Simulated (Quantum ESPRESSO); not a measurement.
# Bands by layer and vacuum level of monolayer Sc2CCl2, part 6 of 8

Wanted: the bands by layer, the work function or ionisation potential, and valence spectra of monolayer Sc2CCl2.

Quantum ESPRESSO 7.5; DFT, PBEsol, plane waves, ultrasoft GBRV pseudopotentials, scalar-relativistic.

So far. Step 2 (The crystal that the slab is cut from): At this level the gap is 0.82 eV on the k-mesh of the self-consistent run, which can miss the band edges.

### Step 8. Before relaxation: self-consistent run

The unrelaxed cell shows how much of the result comes from relaxation.

scf.in

```
&control
  calculation = 'scf'
  prefix = 'pes'
  outdir = './tmp'
  pseudo_dir = './pp'
  tprnfor = .true.
/
&system
  ibrav = 0
  nat = 5
  ntyp = 3
  ecutwfc = 40.0
  ecutrho = 200.0
  occupations = 'smearing'
  nbnd = 28
  smearing = 'fd'
  degauss = 0.00147
/
&electrons
  conv_thr = 3e-08
  mixing_beta = 0.3
  electron_maxstep = 120
  mixing_mode = 'local-TF'
/
ATOMIC_SPECIES
Cl 35.4500 cl_pbesol_v1.4.uspp.F.UPF
Sc 44.9559 sc_pbesol_v1.uspp.F.UPF
C 12.0110 c_pbesol_v1.2.uspp.F.UPF
CELL_PARAMETERS angstrom
 3.443929292 0.000000000 0.000000000
 -1.721964646 2.982530256 0.000000000
 0.000000000 0.000000000 20.791038569
ATOMIC_POSITIONS crystal
Cl 0.333333333 0.666666667 0.639267660
Sc 0.666666667 0.333333333 0.559165816
C 0.000000000 0.000000000 0.500000000
Sc 0.333333333 0.666666667 0.440834184
Cl 0.666666667 0.333333333 0.360732340
K_POINTS automatic
12 12 1 0 0 0
```

On the command line:

```bash
> OMP_NUM_THREADS=1 mpirun -n 4 pw.x -nk 4 -in scf.in > scf.out
```

Output:

```text
[banner, memory and clock lines left out]
Program PWSCF v.7.5 starts

          URL

     Message from routine setup:
     using ibrav=0 with symmetry is DISCOURAGED, use correct ibrav instead

     G-vector sticks info

     bravais-lattice index     =            0
     lattice parameter (alat)  =       6.5081  a.u.
     unit-cell volume          =    1441.1589 (a.u.)^3
     number of atoms/cell      =            5
     number of atomic types    =            3
     number of electrons       =        40.00
     number of Kohn-Sham states=           28
     kinetic-energy cutoff     =      40.0000  Ry
     charge density cutoff     =     200.0000  Ry
     scf convergence threshold =      3.0E-08
     mixing beta               =       0.3000
     number of iterations used =            8  local-TF  mixing
     Exchange-correlation= SLA  PW   PSX  PSC
                           (   1   4  10   8   0   0   0)

     celldm(1)=   6.508083  celldm(2)=   0.000000  celldm(3)=   0.000000
     celldm(4)=   0.000000  celldm(5)=   0.000000  celldm(6)=   0.000000

     crystal axes: (cart. coord. in units of alat)
               a(1) = (   1.000000   0.000000   0.000000 )
               a(2) = (  -0.500000   0.866025   0.000000 )
               a(3) = (   0.000000   0.000000   6.037011 )

     reciprocal axes: (cart. coord. in units 2 pi/alat)
               b(1) = (  1.000000  0.577350 -0.000000 )
               b(2) = (  0.000000  1.154701  0.000000 )
               b(3) = (  0.000000 -0.000000  0.165645 )

     PseudoPot. # 1 for Cl read from file:
     ./pp/cl_pbesol_v1.4.uspp.F.UPF
     Pseudo is Ultrasoft + core correction, Zval =  7.0
     Generated by new atomic code, or converted to UPF format
     Using radial grid of  909 points,  6 beta functions with:
                l(1) =   0
                l(2) =   0
                l(3) =   1
                l(4) =   1
                l(5) =   2
                l(6) =   2
     Q(r) pseudized with  8 coefficients,  rinner =    1.300   1.300   1.300
                                                       1.300   1.300

     PseudoPot. # 2 for Sc read from file:
     ./pp/sc_pbesol_v1.uspp.F.UPF
     Pseudo is Ultrasoft + core correction, Zval = 11.0
     Generated by new atomic code, or converted to UPF format
     Using radial grid of  849 points,  6 beta functions with:
                l(1) =   0
                l(2) =   0
                l(3) =   1
                l(4) =   1
                l(5) =   2
                l(6) =   2
     Q(r) pseudized with  6 coefficients,  rinner =    1.200   1.200   1.200
                                                       1.200   1.200

     PseudoPot. # 3 for C  read from file:
     ./pp/c_pbesol_v1.2.uspp.F.UPF
     Pseudo is Ultrasoft + core correction, Zval =  4.0
     Generated by new atomic code, or converted to UPF format
     Using radial grid of  721 points,  4 beta functions with:
                l(1) =   0
                l(2) =   0
                l(3) =   1
                l(4) =   1
     Q(r) pseudized with  8 coefficients,  rinner =    1.100   1.100   1.100

     atomic species   valence    mass     pseudopotential
     Cl                7.00    35.45000     Cl( 1.00)
     Sc               11.00    44.95590     Sc( 1.00)
     C                 4.00    12.01100     C ( 1.00)

     12 Sym. Ops., with inversion, found

   Cartesian axes

     site n.     atom                  positions (alat units)
         1        Cl     tau(   1) = (  -0.0000000   0.5773503   3.8592658  )
         2        Sc     tau(   2) = (   0.5000000   0.2886751   3.3756901  )
         3        C      tau(   3) = (   0.0000000   0.0000000   3.0185054  )
         4        Sc     tau(   4) = (  -0.0000000   0.5773503   2.6613208  )
         5        Cl     tau(   5) = (   0.5000000   0.2886751   2.1777451  )

     number of k points=    19  Fermi-Dirac smearing, width (Ry)=  0.0015
                       cart. coord. in units 2pi/alat
        k(    1) = (   0.0000000   0.0000000   0.0000000), wk =   0.0138889
        k(    2) = (   0.0000000   0.0962250   0.0000000), wk =   0.0833333
        k(    3) = (   0.0000000   0.1924501   0.0000000), wk =   0.0833333
        k(    4) = (   0.0000000   0.2886751   0.0000000), wk =   0.0833333
        k(    5) = (   0.0000000   0.3849002   0.0000000), wk =   0.0833333
        k(    6) = (   0.0000000   0.4811252   0.0000000), wk =   0.0833333
        k(    7) = (   0.0000000  -0.5773503   0.0000000), wk =   0.0416667
        k(    8) = (   0.0833333   0.1443376   0.0000000), wk =   0.0833333
        k(    9) = (   0.0833333   0.2405626   0.0000000), wk =   0.1666667
        k(   10) = (   0.0833333   0.3367877   0.0000000), wk =   0.1666667
        k(   11) = (   0.0833333   0.4330127   0.0000000), wk =   0.1666667
        k(   12) = (   0.0833333   0.5292377   0.0000000), wk =   0.1666667
        k(   13) = (   0.1666667   0.2886751   0.0000000), wk =   0.0833333
        k(   14) = (   0.1666667   0.3849002   0.0000000), wk =   0.1666667
        k(   15) = (   0.1666667   0.4811252   0.0000000), wk =   0.1666667
        k(   16) = (   0.1666667   0.5773503   0.0000000), wk =   0.0833333
        k(   17) = (   0.2500000   0.4330127   0.0000000), wk =   0.0833333
        k(   18) = (   0.2500000   0.5292377   0.0000000), wk =   0.1666667
        k(   19) = (   0.3333333   0.5773503   0.0000000), wk =   0.0277778

     Dense  grid:    68967 G-vectors     FFT dimensions: (  30,  30, 180)

     Smooth grid:    49173 G-vectors     FFT dimensions: (  27,  27, 160)

     Check: negative core charge=   -0.000002

     Initial potential from superposition of free atoms

     starting charge      39.9954, renormalised to      40.0000

     negative rho (up, down):  3.117E-02 0.000E+00
     Starting wfcs are   38 randomized atomic wfcs

     per-process dynamical memory:    68.8 Mb

     Self-consistent Calculation

     iteration #  1     ecut=    40.00 Ry     beta= 0.30
     Davidson diagonalization with overlap
     ethr =  1.00E-02,  avg # of iterations =  2.0

     negative rho (up, down):  3.066E-02 0.000E+00

     total energy              =    -267.03898391 Ry
     estimated scf accuracy    <       1.32157438 Ry

     iteration #  2     ecut=    40.00 Ry     beta= 0.30
     Davidson diagonalization with overlap
     ethr =  3.30E-03,  avg # of iterations =  1.0

     negative rho (up, down):  3.034E-02 0.000E+00

     total energy              =    -266.88571142 Ry
     estimated scf accuracy    <       0.68645164 Ry

     iteration #  3     ecut=    40.00 Ry     beta= 0.30
[...]
Davidson diagonalization with overlap
     ethr =  4.04E-07,  avg # of iterations =  1.9

     negative rho (up, down):  3.098E-02 0.000E+00

     total energy              =    -266.95605724 Ry
     estimated scf accuracy    <       0.00013898 Ry

     iteration # 13     ecut=    40.00 Ry     beta= 0.30
     Davidson diagonalization with overlap
     ethr =  3.47E-07,  avg # of iterations =  4.0

     negative rho (up, down):  3.125E-02 0.000E+00

     total energy              =    -266.95607421 Ry
     estimated scf accuracy    <       0.00003514 Ry

     iteration # 14     ecut=    40.00 Ry     beta= 0.30
     Davidson diagonalization with overlap
     ethr =  8.79E-08,  avg # of iterations =  4.0

     negative rho (up, down):  3.109E-02 0.000E+00

     total energy              =    -266.95608661 Ry
     estimated scf accuracy    <       0.00001163 Ry

     iteration # 15     ecut=    40.00 Ry     beta= 0.30
     Davidson diagonalization with overlap
     ethr =  2.91E-08,  avg # of iterations =  2.0

     negative rho (up, down):  3.098E-02 0.000E+00

     total energy              =    -266.95608583 Ry
     estimated scf accuracy    <       0.00000477 Ry

     iteration # 16     ecut=    40.00 Ry     beta= 0.30
     Davidson diagonalization with overlap
     ethr =  1.19E-08,  avg # of iterations =  4.1

     negative rho (up, down):  3.100E-02 0.000E+00

     total energy              =    -266.95608693 Ry
     estimated scf accuracy    <       0.00000030 Ry

     iteration # 17     ecut=    40.00 Ry     beta= 0.30
     Davidson diagonalization with overlap
     ethr =  7.46E-10,  avg # of iterations =  4.9

     negative rho (up, down):  3.100E-02 0.000E+00

     total energy              =    -266.95608710 Ry
     estimated scf accuracy    <       0.00000017 Ry

     iteration # 18     ecut=    40.00 Ry     beta= 0.30
     Davidson diagonalization with overlap
     ethr =  4.24E-10,  avg # of iterations =  1.1

     negative rho (up, down):  3.102E-02 0.000E+00

     total energy              =    -266.95608706 Ry
     estimated scf accuracy    <       0.00000013 Ry

     iteration # 19     ecut=    40.00 Ry     beta= 0.30
     Davidson diagonalization with overlap
     ethr =  3.17E-10,  avg # of iterations =  4.6

     negative rho (up, down):  3.102E-02 0.000E+00

     total energy              =    -266.95608709 Ry
     estimated scf accuracy    <       0.00000003 Ry

     iteration # 20     ecut=    40.00 Ry     beta= 0.30
     Davidson diagonalization with overlap
     ethr =  7.53E-11,  avg # of iterations =  3.8

     negative rho (up, down):  3.102E-02 0.000E+00

     End of self-consistent calculation

          k = 0.0000 0.0000 0.0000 (  6235 PWs)   bands (ev):

   -48.5284 -48.4819 -27.4275 -27.1612 -27.1544 -27.1544 -27.1116 -27.1116
   -15.7927 -15.7616  -9.0792  -4.9022  -3.9954  -2.7949  -2.7949  -2.6175
    -2.6175  -1.2353  -0.3399  -0.3399   2.0974   2.0974   2.3882   3.5052
     3.5052   3.5657   3.5657   3.6122

          k = 0.0000 0.0962 0.0000 (  6213 PWs)   bands (ev):

   -48.5261 -48.4810 -27.4216 -27.1912 -27.1600 -27.1414 -27.1252 -27.1128
   -15.7563 -15.7283  -9.0249  -4.8266  -4.0455  -2.9095  -2.8742  -2.8125
    -2.6574  -1.1931  -0.5743  -0.3989   1.9713   2.2123   2.4557   3.4282
     3.5202   3.5329   3.6426   3.8798

          k = 0.0000 0.1925 0.0000 (  6185 PWs)   bands (ev):

   -48.5198 -48.4788 -27.4061 -27.2419 -27.1745 -27.1647 -27.1337 -27.1170
   -15.6556 -15.6354  -8.8737  -4.6221  -4.1532  -3.4657  -3.2766  -2.8697
    -2.7656  -1.1539  -1.0190  -0.5139   1.6111   2.5079   2.6465   3.3922
     3.5054   3.6090   3.8440   4.4269

          k = 0.0000 0.2887 0.0000 (  6179 PWs)   bands (ev):

   -48.5107 -48.4761 -27.3894 -27.3029 -27.2082 -27.1930 -27.1360 -27.1239
   -15.5152 -15.5042  -8.6583  -4.3626  -4.2520  -4.1342  -3.8320  -2.9660
    -2.9102  -1.4437  -1.1171  -0.5971   1.1828   2.9007   2.9046   3.5055
     3.5764   3.7299   4.0909   4.9680

          k = 0.0000 0.3849 0.0000 (  6152 PWs)   bands (ev):

   -48.5009 -48.4742 -27.3908 -27.3551 -27.2349 -27.2107 -27.1442 -27.1317
   -15.3709 -15.3673  -8.4258  -4.7405  -4.5887  -4.1857  -4.0173  -3.0819
    -3.0457  -1.7714  -1.1000  -0.6279   0.8163   3.2534   3.3294   3.5394
     3.8584   3.8953   4.3021   5.2860

          k = 0.0000 0.4811 0.0000 (  6128 PWs)   bands (ev):

   -48.4928 -48.4737 -27.4196 -27.3793 -27.2340 -27.2232 -27.1559 -27.1377
[...]
4.0488   4.1936   4.4425   5.2001

          k = 0.0000-0.5774 0.0000 (  6126 PWs)   bands (ev):

[...]
4.2439   4.2783   4.4970   5.0019

          k = 0.0833 0.1443 0.0000 (  6191 PWs)   bands (ev):

[...]
3.4973   3.5885   3.7314   4.2784

          k = 0.0833 0.2406 0.0000 (  6195 PWs)   bands (ev):

[...]
3.5925   3.6979   3.9250   4.7929

          k = 0.0833 0.3368 0.0000 (  6156 PWs)   bands (ev):

[...]
3.7361   3.8992   4.1777   5.1962

          k = 0.0833 0.4330 0.0000 (  6153 PWs)   bands (ev):

[...]
3.9591   4.1097   4.3890   5.2967

          k = 0.0833 0.5292 0.0000 (  6125 PWs)   bands (ev):

[...]
4.2471   4.2797   4.4797   5.1445

          k = 0.1667 0.2887 0.0000 (  6175 PWs)   bands (ev):

[...]
3.8139   3.9845   3.9984   5.1386

          k = 0.1667 0.3849 0.0000 (  6159 PWs)   bands (ev):

[...]
3.9505   4.2226   4.3455   5.3174

          k = 0.1667 0.4811 0.0000 (  6139 PWs)   bands (ev):

[...]
4.0213   4.3793   4.6039   5.2753

          k = 0.1667 0.5774 0.0000 (  6132 PWs)   bands (ev):

[...]
4.2391   4.2580   4.7058   5.2289

          k = 0.2500 0.4330 0.0000 (  6145 PWs)   bands (ev):

[...]
-15.2246 -15.2244  -8.1708  -4.8292  -4.7851  -3.9812  -3.9009  -3.8356
    -3.7850  -1.9153  -1.3744  -0.9874   2.1278   2.2330   3.6648   3.8946
     3.9352   4.3926   4.7778   5.3192

          k = 0.2500 0.5292 0.0000 (  6149 PWs)   bands (ev):

   -48.4835 -48.4755 -27.3856 -27.3625 -27.3142 -27.2201 -27.1833 -27.1582
   -15.1704 -15.1698  -8.0687  -4.8791  -4.8317  -4.1289  -4.0948  -3.8621
    -3.8013  -1.9798  -1.5673  -0.9176   2.0859   2.8107   3.5202   3.7815
     3.9910   4.2526   5.0739   5.1802

          k = 0.3333 0.5774 0.0000 (  6114 PWs)   bands (ev):

   -48.4787 -48.4787 -27.3572 -27.3572 -27.3513 -27.2302 -27.1718 -27.1718
   -15.1502 -15.1502  -8.0325  -4.6545  -4.6476  -4.4516  -4.4516  -3.7990
    -3.7990  -1.8378  -1.8378  -0.8851   2.6059   2.9080   2.9080   3.9605
     4.0094   4.0094   5.1114   5.4106

     the Fermi energy is     0.0918 ev

!    total energy              =    -266.95608710 Ry
     estimated scf accuracy    <          3.0E-10 Ry
     smearing contrib. (-TS)   =      -0.00000000 Ry
     internal energy E=F+TS    =    -266.95608710 Ry

     The total energy is F=E-TS. E is the sum of the following terms:
     one-electron contribution =   -1666.93107947 Ry
     hartree contribution      =     835.65054552 Ry
     xc contribution           =     -48.76926770 Ry
     ewald contribution        =     613.09371455 Ry

     convergence has been achieved in  20 iterations

     negative rho (up, down):  3.102E-02 0.000E+00

     Forces acting on atoms (cartesian axes, Ry/au):

     atom    1 type  1   force =     0.00000000    0.00000000   -0.00870449
     atom    2 type  2   force =     0.00000000    0.00000000   -0.00148012
     atom    3 type  3   force =     0.00000000   -0.00000000    0.00000000
     atom    4 type  2   force =     0.00000000    0.00000000    0.00148012
     atom    5 type  1   force =     0.00000000    0.00000000    0.00870449

     Total force =     0.012487     Total SCF correction =     0.000034

     XML data file, charge density, pseudopotentials, collected wavefunctions

                                        0.00s GPU  (     425 calls)
```

It took 54 s on 4 MPI ranks of Intel Xeon Platinum 8259CL at 2.50GHz (Skylake/Cascade Lake), shared host; 3.6 min of CPU time.

Numbers from this step:

```
free energy       : -3632.1226 eV
Fermi energy      : 0.09179 eV
gap on the k-mesh : 0.8293 eV
```

For the gap on the k-mesh, step 4 gave 0.758 eV; this run, with another cell, gives 0.829 eV.

### Step 9. Before relaxation: planar potential

pp.x writes the bare plus Hartree potential and average.x takes its planar mean, whose flat part in the vacuum is the vacuum level.

pp.in

```
&inputpp
  prefix = 'pes'
  outdir = './tmp'
  filplot = 'v.dat'
  plot_num = 11
/
```

average.in

```
1
v.dat
1.0
400
3
3.779
```

On the command line:

```bash
> OMP_NUM_THREADS=1 pp.x -in pp.in > pp.out
> OMP_NUM_THREADS=1 average.x < average.in > average.out
```

Output:

```text
[banner, memory and clock lines left out]
Program POST-PROC v.7.5 starts

          URL

     ./tmp/pes.save/

     IMPORTANT: XC functional enforced from input :
     Exchange-correlation= PBESOL
                           (   1   4  10   8   0   0   0)
     Any further DFT definition will be discarded
     Please, verify this is what you really want

     G-vector sticks info

     Check: negative core charge=   -0.000002

     negative rho (up, down):  3.102E-02 0.000E+00

     Calling punch_plot, plot_num =  11
     Writing data to file  v.dat
     Message from routine chdens:
     namelist plot not found or invalid, exiting
```

It took 4.2 s on 1 MPI rank.

Numbers from this step:

* ionisation potential, upper face: 5.961 eV
* upper vacuum level less the lowest empty level (Kohn–Sham affinity): 5.131 eV
* ionisation potential, lower face: 5.961 eV

The planar mean, electrostatic potential oscillates, so the rows of the table below give means over windows of 1.66 Å about each position, cut where the curve ends. Its maxima inside the range that stand out by 2 % of the span (Å: eV): 8.3: -2.28, 9.9: -3.90, 10.9: -3.90, 12.5: -2.28. Its minima: 7.5: -12.5, 9.1: -10.2, 10.4: -5.79, 11.6: -10.2, 13.3: -12.5.

From the valence-band maximum. Table of planar mean, electrostatic potential by z; means over each step:

```csv
z (Å),"planar mean, electrostatic potential (eV)"
0.83,5.96
2.49,5.96
4.15,5.96
5.81,5.55
7.47,-5.51
9.13,-6.79
10.79,-5.87
12.45,-6.75
14.11,0.199
15.77,5.93
17.43,5.96
19.09,5.96
```

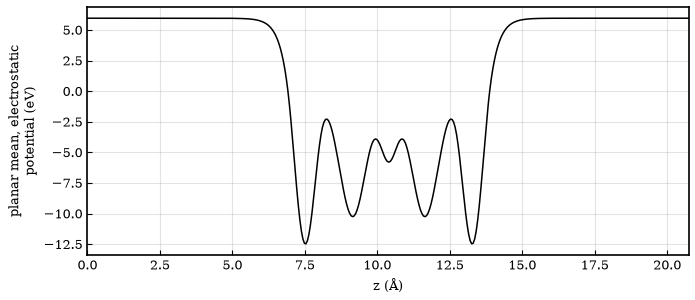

Planar mean, electrostatic potential against z.

(Continued in part 7 of 8.)

[Logs are printed without paths, hosts, clocks, repeated set-up lines and the standing remarks that a program may print on its own settings, such as how far it seeks lower states.]

[Hosts, paths, dates, database ids (printed as entryN), source tags and the programs' standing remarks are cut or masked in the printed files.]

[Maps of the electrostatic potential energy from the unnamed code leave out the sawtooth potential of an applied field or a dipole correction, so their vacuum need not be flat; work functions include it.]
